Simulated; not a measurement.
# Monolayer ZrSiTe: surface electronic structure

Aim: the bands that angle-resolved photoemission would see on monolayer ZrSiTe, and the vacuum level. Spin–orbit coupling is left out of the bands unless a step names it.

Main program and level: unnamed code; DFT, LDA, plane-wave PAW, default files, scalar-relativistic.

**1. Starting point**

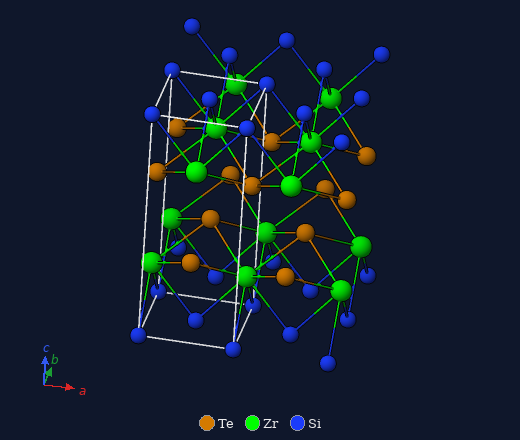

The cell as given, from a free direction (tellurium orange, zirconium green, silicon blue). 2×2×1 cells are drawn. Some periodic images of atoms are drawn too.

**2. The crystal that the slab is cut from**

The crystal itself, as given and without relaxation, is the reference for what the surface changes.

input.yaml

```yaml
crystal:
  lattice:
    - [3.69, 0.0, 0.0]
    - [0.0, 3.69, 0.0]
    - [0.0, 0.0, 9.56]
  atoms:
    - { symbol: Te, position: [0.5, 0.0, 0.36] }
    - { symbol: Te, position: [0.0, 0.5, 0.64] }
    - { symbol: Zr, position: [0.5, 0.0, 0.77] }
    - { symbol: Zr, position: [0.0, 0.5, 0.23] }
    - { symbol: Si, position: [0.5, 0.5, 0.0] }
    - { symbol: Si, position: [0.0, 0.0, 0.0] }
kpoints:
  mp_grid: { grid: [8, 8, 4] }
scf:
  occupations: { method: fermi_dirac, width: 0.02 }
  n_extra_bands: 12
hamiltonian:
  xc: lda
  pseudopotentials: { kind: paw }
output:
  forces: true
  stress: true
  efg: { contact_densities: true }
  dos:
    projected: true
    de: 0.05
    e_range: [-30, 12]
    nscf_kmesh: { grid: [12, 12, 4] }
```

Started as:

```
$ dft run input.yaml --threads 2 --pin off --max-ram 6144MiB --backend cpu --events-out ev --progress --plain --runs-dir out
```

Numbers of over 12 decimals in the logs are rounded to 6 here.

Output:

```text
scf.n_extra_bands = 12 over 32 filled bands (N_el = 64.0): the run solves 44 bands
Zr, Te: output.efg is read without spin–orbit coupling, which moves field gradients at and beside such atoms by some per cent and up to a factor of two; PAW files take it under magnetization.noncollinear and magnetization.spin_orbit
Engine: dft, aarch64-unknown-linux-gnu
Pseudopotentials: kind: paw
Pseudopotential: Te, paw, valence charge 16, recommended cutoff 420 eV (normal), Te.paw
Pseudopotential: Zr, paw, valence charge 12, recommended cutoff 420 eV (normal), Zr.paw
Pseudopotential: Si, paw, valence charge 4, recommended cutoff 420 eV (normal), Si.paw
Functional definition: SPW92
  exchange = slater_x
  correlation = pw_c
Crystal: 6 atoms, lattice volume = 130.170 Å³
Basis set: ecut = 420 eV, 2511 PW (Γ)
Bands: 44, of which v1, the nominal top of the filled ones, is band 32 counted from 1 (31 counted from 0)
Symmetry: 16 space group operations
Space group: P4/nmm (ITA 129), of the structure as read, at distance tolerance 5.1e-5 Å
k-points: 45 of 256
Non-local potential: Te, projectors of the file, l = 0: 2, l = 1: 2, l = 2: 2, l = 3: 2
Non-local potential: Zr, projectors of the file, l = 0: 3, l = 1: 2, l = 2: 2, l = 3: 2
Non-local potential: Si, projectors of the file, l = 0: 2, l = 1: 2, l = 2: 2
PAW form: soft (Blöchl's): semilocal exchange-correlation on the pseudo side does not see the compensation charge
PAW frozen core: Te, regenerated for the run's functional, and the local potential with it (the file was generated under x = pbe(κ = 0.804, μ = 0.219515), c = pbe(β = 0.066725))
PAW frozen core: Zr, regenerated for the run's functional, and the local potential with it (the file was generated under x = pbe(κ = 0.804, μ = 0.219515), c = pbe(β = 0.066725))
PAW frozen core: Si, regenerated for the run's functional, and the local potential with it (the file was generated under x = pbe(κ = 0.804, μ = 0.219515), c = pbe(β = 0.066725))
PAW one-centre angular grid: Te, 590 points (default); XC on 64 Gauss nodes
PAW one-centre angular grid: Zr, 590 points (default); XC on 64 Gauss nodes
PAW one-centre angular grid: Si, 110 points (default); XC on 64 Gauss nodes
Initial density: superposition of atomic densities (neutral atoms: chi_scale 0, normalization atom), corrected by the library's trained network
Initial wavefunctions: pseudopotential atomic-orbital guess
Functional: x = slater, c = lda
SCF iter   1: F=—  HF=-23031.824895 eV  |F-HF|=—  |Δ(HF+E_count)|=         —  Δρ=5.70e-3  dr2=4.82e-2  ethr=1.77e-3  ⟨swp⟩=6.3  Hψ=8810  notcnv=0  defer=14
preconditioner: auto → Resta (q_TF=auto, 2.424 Å⁻¹)  ε∞=5.9  [insulator: Δε(μ)=0.139 eV  Ē_g=7.798 eV  σ=0.020 eV  W_gap=0.94  n_scr=30 (ndim 8)  ℏωp=17.2 eV  f_vac=0.000  D(μ)=0.24/eV (n_scr^D=0)  ε∞_Penn≈5.9]
SCF iter   2: F=—  HF=-23031.818846 eV  |F-HF|=—  |Δ(HF+E_count)|=   6.05e-3  Δρ=3.05e-3  dr2=9.13e-3  ethr=7.52e-5  ⟨swp⟩=2.0  Hψ=2655  notcnv=0  defer=186
SCF iter   3: F=—  HF=-23031.817795 eV  |F-HF|=—  |Δ(HF+E_count)|=   1.05e-3  Δρ=4.83e-4  dr2=3.30e-4  ethr=1.43e-5  ⟨swp⟩=2.4  Hψ=2856  notcnv=0  defer=196
SCF iter   4: F=—  HF=-23031.817754 eV  |F-HF|=—  |Δ(HF+E_count)|=   4.05e-5  Δρ=7.92e-5  dr2=1.51e-5  ethr=5.16e-7  ⟨swp⟩=2.0  Hψ=2427  notcnv=0  defer=196
SCF iter   5: F=—  HF=-23031.817750 eV  |F-HF|=—  |Δ(HF+E_count)|=   4.40e-6  Δρ=2.89e-5  dr2=1.31e-6  ethr=2.36e-8  ⟨swp⟩=2.1  Hψ=3151  notcnv=0  defer=196
SCF iter   6: F=-23031.817750 eV  HF=-23031.817750 eV  |F-HF|=1.24e-8  |Δ(HF+E_count)|=   1.12e-7  Δρ=5.05e-6  dr2=4.06e-8  ethr=1.56e-10  ⟨swp⟩=9.4  Hψ=10001  notcnv=0
SCF 1 converged in 6 iterations: F = -23031.817750 eV  dr2 = 4.06e-8
  greatest PAW one-centre occupation: 0.999 electrons in one spin orbital (limit 2), on the Te atom at site 1 (counted from 0), in its partial waves of l = 2
NSCF: frozen V_eff on 84 k-points
SCF converged after 6 iterations
Free energy (F): -23031.817750 eV
Harris-Foulkes:  -23031.817750 eV  (|F-HF|=1.24e-8)
Internal energy: -23031.817321 eV  (E = F + TS)
E sigma→0 (E₀):  -23031.817536 eV
Entropy (-TS):   -0.000428 eV (-0.071 meV/atom)
Fermi energy:    11.987938 eV
--- Per-component energies (eV) ---
  E_band       = -621.053883
  E_kinetic    = 1115.602338
  E_local      = -4224.876976  (includes V_loc(G=0)·N_el)
  E_nonlocal   = -388.427327
  E_hartree    = 2253.258074
  E_xc         = -682.222699
  E_vxc        = -690.519236  (∫ρ·V_xc dr)
  E_paw        = -15691.384290  (= ΣΔE_a)
  E_vpaw       = -939.352935  (= ΣTr[D̂ρ^β])
  E_aug_tail   = -0.000312  (compensation charges beyond the density's cutoff)
  E_ewald      = -5416.032917
  E_core_change = 2.266786  (= ΣΔE_core)
  E_smearing   = -0.000428  (= −TS)
  E_closure    = -0.000000  (closes the sum)
  Σ components = -23031.817750   (vs F -23031.817750, Δ=0.00e0)
--- Forces (eV/Å), atoms counted from 1 ---
  atom   1  Te     0.00000000     0.00000000     0.12377099
  atom   2  Te     0.00000000     0.00000000    -0.12377099
  atom   3  Zr     0.00000000     0.00000000     0.95163214
  atom   4  Zr     0.00000000     0.00000000    -0.95163214
  atom   5  Si     0.00000000     0.00000000     0.00000000
  atom   6  Si     0.00000000     0.00000000    -0.00000000
  max |Σ_I F_I| component: 1.11e-16 eV/Å
--- Stress (GPa, compression-positive) ---
       -3.343216       0.000000       0.000000
        0.000000      -3.343216       0.000000
        0.000000       0.000000      -7.198684
  P = ⅓ Tr σ = -4.6284 GPa (-46.284 kbar)
--- PAW observables at the nuclei: V_zz in 10²¹ V/m², potentials from the cell's mean, atoms counted from 1 ---
  atom   1  Te V_zz =    +2.345188   η = 0.0000   by run symmetry: allowed
            electrostatic potential = -8651.036103 V   contact ρ = 1462944.411729 e/Å³
  atom   2  Te V_zz =    +2.345188   η = 0.0000   by run symmetry: allowed
            electrostatic potential = -8651.036103 V   contact ρ = 1462944.411729 e/Å³
  atom   3  Zr V_zz =    +3.220466   η = 0.0000   by run symmetry: allowed
            electrostatic potential = -5926.518751 V   contact ρ = 488366.564812 e/Å³
  atom   4  Zr V_zz =    +3.220466   η = 0.0000   by run symmetry: allowed
            electrostatic potential = -5926.518751 V   contact ρ = 488366.564812 e/Å³
  atom   5  Si V_zz =    -5.034937   η = 0.0000   by run symmetry: allowed
            electrostatic potential = -1365.073211 V   contact ρ = 12693.615434 e/Å³
  atom   6  Si V_zz =    -5.034937   η = 0.0000   by run symmetry: allowed
            electrostatic potential = -1365.073211 V   contact ρ = 12693.615434 e/Å³
--- Band table (eV; the first three rows and the last of 45) ---
  k-point 0: bands = [... 28 lower, 10.4563, 10.7303, 10.8557, 10.8557, 12.6965, 13.1859, 13.6828, 13.7678, ... 8 higher]
  k-point 1: bands = [... 28 lower, 10.2494, 10.4073, 11.0514, 11.0514, 12.7457, 13.0925, 13.6853, 13.7651, ... 8 higher]
  k-point 2: bands = [... 28 lower, 10.0857, 10.1300, 11.1868, 11.1868, 12.7966, 13.2861, 13.3767, 13.6881, ... 8 higher]
  k-point 44: bands = [... 28 lower, 9.3823, 9.3823, 10.3538, 10.3538, 12.8338, 12.8338, 15.1366, 15.1366, ... 8 higher]
```

Wall time 20 s (2 threads of Arm Neoverse V1, shared host); peak memory 0.58 GiB.

The column dr2 measures how far the density is from self-consistency, as an energy; F and HF (Harris–Foulkes) agree once it is small.

Numbers from this step:

```yaml
free_energy: -23031.8177 eV
energy_at_zero_smearing: -23031.8175 eV
fermi_energy: 11.99 eV
symmetry_operations: 16
pressure: -4.628 GPa
gap_on_the_k_mesh: 0.1493 eV
zero_of_energy: valence-band maximum
share_of_occupied_states_in_no_projected_shell: 0.0072 of the occupied states in the window
```

Simulated valence spectra by photon energy, shown to 13 eV, since a deeper line would dwarf them at some energies; the 100 % can be that line's tail at the edge; this run's widths, added to any smearing of the DOS itself: Gaussian 0.35 eV, Lorentzian 0.1 eV plus 0.03 an eV of depth. Table of intensity by binding energy, zero at the valence-band maximum; values in % of the maximum within 13 eV:

| binding energy (eV) | 21.2 eV | 100 eV | 600 eV | 1486.7 eV | 8047.8 eV |
| --- | --- | --- | --- | --- | --- |
| 0 | 13.3 | 10.0 | 13.1 | 11.4 | 3.44 |
| 2 | 91.8 | 73.8 | 90.9 | 97.2 | 41.2 |
| 4 | 37.5 | 43.2 | 42.4 | 52.1 | 26.9 |
| 6 | 5.92 | 20.5 | 11.4 | 12.2 | 5.19 |
| 8 | 3.79 | 27.4 | 12.3 | 12.7 | 5.42 |
| 10 | 3.00 | 29.8 | 15.6 | 19.1 | 13.0 |
| 12 | - | 28.6 | 24.3 | 38.8 | 42.9 |

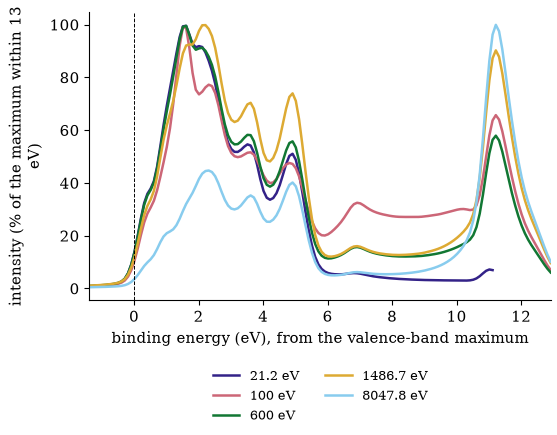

Intensity, plotted against binding energy.

Maxima picked by a test of local sharpness, so broad peaks and shoulders can be missing; peaks within 0.45 eV of a curve's cut are left out. Valence peaks, by row:

| photon energy (eV) | binding energy (eV) | height (% of the maximum within 13 eV) | main shell | its share (%) |
| --- | --- | --- | --- | --- |
| 21.2 | 6.838 | 5.824 | Zr 4d | 74.65 |
| 21.2 | 4.888 | 51.2 | Te 5p | 57.3 |
| 21.2 | 3.538 | 54.7 | Zr 4d | 52.31 |
| 21.2 | 2.038 | 91.96 | Zr 4d | 63.06 |
| 21.2 | 1.588 | 100 | Zr 4d | 75.69 |
| 100 | 27.04 | 135.2 | Zr 4p | 97.2 |
| 100 | 11.24 | 65.69 | Te 5s | 88.02 |
| 100 | 10.19 | 30.12 | Si 3s | 61.97 |
| 100 | 6.938 | 32.5 | Si 3s | 69.16 |
| 100 | 4.838 | 47.58 | Si 3p | 43.8 |
| 100 | 3.588 | 51.67 | Si 3p | 51.5 |
| 100 | 2.338 | 77.31 | Si 3p | 62.57 |
| 100 | 1.538 | 100 | Si 3p | 73.85 |
| 600 | 27.04 | 466.5 | Zr 4p | 99.55 |
| 600 | 11.19 | 57.96 | Te 5s | 81.43 |
| 600 | 6.888 | 15.71 | Si 3s | 60.31 |
| 600 | 4.888 | 55.93 | Te 5p | 51.46 |
| 600 | 3.538 | 58.39 | Te 5p | 42.11 |
| 600 | 2.088 | 91.32 | Zr 4d | 52.38 |
| 600 | 1.588 | 100 | Zr 4d | 63.45 |
| 1487 | 27.04 | 710.1 | Zr 4p | 99.61 |
| 1487 | 11.24 | 90.23 | Te 5s | 89.05 |
| 1487 | 6.888 | 16.05 | Si 3s | 67.46 |
| 1487 | 4.888 | 74.08 | Te 5p | 70.38 |
| 1487 | 3.588 | 70.52 | Te 5p | 63.79 |
| 1487 | 2.188 | 100 | Te 5p | 60.51 |
| 8048 | 27.04 | 270.6 | Zr 4p | 99.38 |
| 8048 | 11.24 | 100 | Te 5s | 96.3 |
| 8048 | 6.888 | 6.197 | Si 3s | 70.53 |
| 8048 | 4.888 | 40.2 | Te 5p | 81.39 |
| 8048 | 3.638 | 35.27 | Te 5p | 79.95 |
| 8048 | 2.288 | 44.72 | Te 5p | 84.83 |

The spectra weight each projected shell by its atomic cross section (Dirac–Hartree–Slater) and angular factor, for linear light with the analyser at 30° from the polarisation. Broadening, on top of any smearing of the DOS itself: a Gaussian of 0.35 eV and a Lorentzian of 0.1 eV plus 0.03 times the binding energy (full widths), Fermi edge at 20 K. Curves are cut 10 eV under the photon energy, above any shell that the free atom's threshold puts out of reach, or at the lower edge of the window: 11.2 eV at 21.2 eV, 28.6 eV at 100 eV, 28.6 eV at 600 eV, 28.6 eV at 1486.7 eV and 28.6 eV at 8047.8 eV. Dipole terms alone, which is rough above 3 keV; no background, satellites or final-state effects.

How the area divides among the shells (%):

| shell | 21.2 eV | 100 eV | 600 eV | 1486.7 eV | 8047.8 eV |
| --- | --- | --- | --- | --- | --- |
| Te 5s | 0.1 | 12.6 | 6.4 | 7.9 | 20.9 |
| Te 5p | 34.2 | 6.5 | 10.2 | 13.4 | 18.4 |
| Zr 4p | 0.0 | 26.9 | 59.1 | 65.4 | 54.5 |
| Zr 4d | 62.9 | 4.9 | 16.1 | 7.8 | 1.1 |
| Si 3s | 1.0 | 17.1 | 4.5 | 3.7 | 3.3 |
| Si 3p | 1.6 | 30.2 | 2.9 | 1.0 | 0.1 |

(Continued in part 2 of 4.)

[Logs are printed without paths, hosts, clocks, repeated set-up lines and the standing remarks that a program may print on its own settings, such as how far it seeks lower states.]

[Hosts, paths, dates, database ids (printed as entryN), source tags and the programs' standing remarks are cut or masked in the printed files.]

[Maps of the electrostatic potential energy from the program leave out the sawtooth potential of an applied field or a dipole correction, so their vacuum need not be flat; work functions include it.]
